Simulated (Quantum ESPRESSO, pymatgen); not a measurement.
# The cell of PbO by six functionals, against the measured one

Litharge (PbO), tetragonal, space group P4/nmm (No. 129), with a = 3.978 Å and c = 5.026 Å, as measured (doi:10.1016/0022-4596(85)90197-5). The cell and the atoms were relaxed at zero pressure with six functionals in Quantum ESPRESSO.

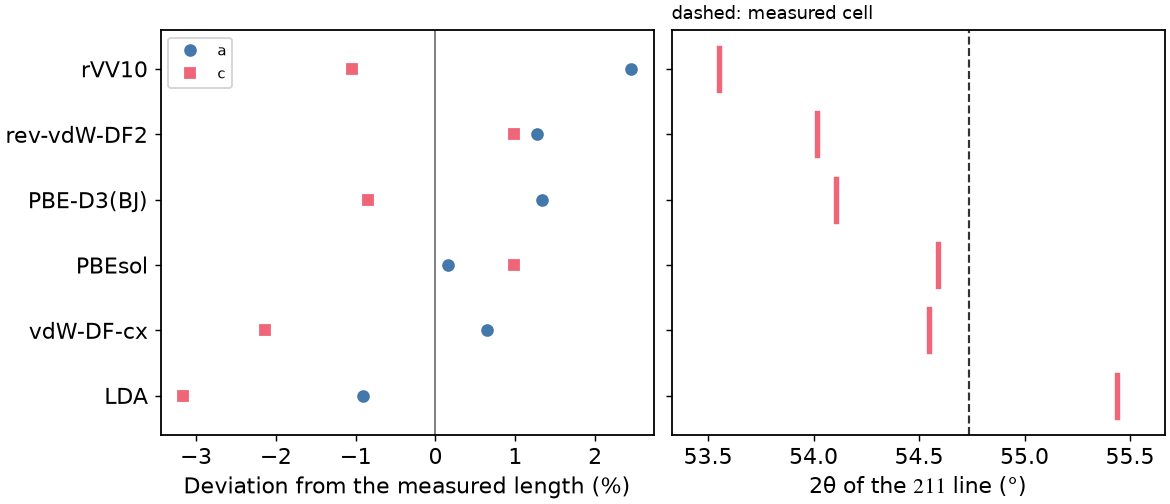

vdW-DF-cx comes closest to the measured volume (−0.9 %); LDA gives the smallest cell (−4.9 %) and rVV10 the largest (+3.9 %). In a powder pattern that matters: with Cu Kα radiation (1.5418 Å) the (211) line stands at 54.74° for the measured cell and between 53.55° and 55.44° for the computed ones. The computed cells leave out thermal expansion and zero-point motion, which usually make a real cell slightly larger; it was measured at 300 K.

```
 functional  a (Å)  c (Å)  volume (%)
   measured  3.978  5.026            
        LDA  3.942  4.867        −4.9
  vdW-DF-cx  4.003  4.919        −0.9
     PBEsol  3.984  5.075        +1.3
 PBE-D3(BJ)  4.031  4.983        +1.8
rev-vdW-DF2  4.028  5.076        +3.6
      rVV10  4.075  4.973        +3.9
```

Measured cost of the runs behind these results (PbO), on shared hosts:

| program | run | level | atoms | k-mesh | cutoff | hardware | wall time |
| --- | --- | --- | --- | --- | --- | --- | --- |
| pymatgen | X-ray powder pattern | – | – | – | – | 4 threads of AMD EPYC 7R43 (Zen 3) | 2.1 s |
| Quantum ESPRESSO's pw.x | cell relaxation | PBEsol | 4 | 7×7×6 | 544.2 eV | 4 MPI ranks of Arm Neoverse V1 | 1.9 min |
| Quantum ESPRESSO's pw.x | cell relaxation | LDA | 4 | 7×7×6 | 544.2 eV | 4 MPI ranks of Arm Neoverse V1 | 2.6 min |
| Quantum ESPRESSO's pw.x | cell relaxation | PBE-D3(BJ) | 4 | 7×7×6 | 544.2 eV | 4 MPI ranks of Arm Neoverse V1 | 2.2 min |
| Quantum ESPRESSO's pw.x | cell relaxation | vdW-DF-cx | 4 | 7×7×6 | 544.2 eV | 4 MPI ranks of Arm Neoverse V1 | 3 min |
| Quantum ESPRESSO's pw.x | cell relaxation | rVV10 | 4 | 7×7×6 | 544.2 eV | 4 MPI ranks of Arm Neoverse V1 | 3 min |
| Quantum ESPRESSO's pw.x | cell relaxation | rev-vdW-DF2 | 4 | 7×7×6 | 544.2 eV | 4 MPI ranks of Arm Neoverse V1 | 3 min |

[This study's Quantum ESPRESSO runs used version 7.5.]
